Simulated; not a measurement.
**Run report: GeH2, single-point calculation**

System: GeH2.
Method: RKS r2SCAN0-D4/def2-TZVPP.

The geometry comes from this level: PBE0-D4/def2-TZVP.

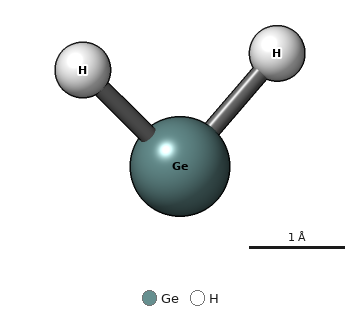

**Figure 1.** The input geometry (ball-and-stick view, seen at a tilt). Sticks mark near contacts.

**Input**
```yaml
crystal:
  periodic: [false, false, false]
  atoms:
    - {symbol: Ge, position_ang: [1.281206, 0.607520, 0.367456]}
    - {symbol: H, position_ang: [0.563706, 0.595177, 1.791057]}
    - {symbol: H, position_ang: [1.721856, -0.912919, 0.556377]}
basis:
  gaussian: {orbitals: def2-TZVPP}
hamiltonian: {xc: {name: r2SCAN0}, dispersion: d4}
```

Machine: 2 threads of Arm Neoverse V2, 23 GiB of memory available, shared host.

Launched with:
```bash
dft run in.yaml --threads 2 --pin off --events-out ev --progress --plain --max-ram 4352MiB
```

**The program's output**
```
Functional definition: r2SCAN0
  name "r2SCAN0"
  cite "Bursch, Neugebauer, Ehlert & Grimme, J. Chem. Phys. 156, 134105 (2022) doi:10.1063/5.0086040"
  cite "Furness, Kaplan, Ning, Perdew & Sun, J. Phys. Chem. Lett. 11, 8208 (2020) doi:10.1021/acs.jpclett.0c02405"
  cite "Furness, Kaplan, Ning, Perdew & Sun, J. Phys. Chem. Lett. 11, 9248 (2020) doi:10.1021/acs.jpclett.0c03077"
  parent r2scan
  parameter a = 0.25
  parameter k0 = 0.174
  parameter k1 = 0.065
  parameter a1 = 4.9479
  exchange = (1 - a)*r2scan_x(k0 = k0, k1 = k1, a1 = a1) + a*exact_x
  correlation = r2scan_c
519 factors; their error is unknown
mean field evaluation 1: about -56547.6230 eV, gradient 1.2e1 eV
mean field evaluation 2: about -56547.7885 eV, gradient 9.7e0 eV
mean field evaluation 4: about -56547.9049 eV, gradient 3.2e-1 eV
mean field evaluation 8: about -56548.1820 eV, gradient 6.3e-4 eV
mean field -56548.18198054 eV, -2078.1073580505 hartree, gradient 2.3e-5 eV, S^2 0.000000; 0 other end points of the search recorded, 0 dependent functions left out
reference -56548.18198653 eV, -2078.1073582707 hartree; 17, 17 occupied and 59, 59 virtual orbitals, 519 factors
Total energy: -56548.18780054 eV, -2078.1075719317 hartree
```

**Summary**

```json
{"quantity": "outcome", "value": "converged"}
{"quantity": "total energy", "value": "−56548.1878 eV"}
{"quantity": "mean-field energy", "value": "−56548.1820 eV"}
{"quantity": "dispersion energy", "value": "−0.0058 eV"}
{"quantity": "SCF solution under orbital rotations", "value": "stable"}
{"quantity": "wall time", "value": "0.9 s (CPU time 1.5 s)"}
{"quantity": "peak memory", "value": "0.37 GiB"}
```
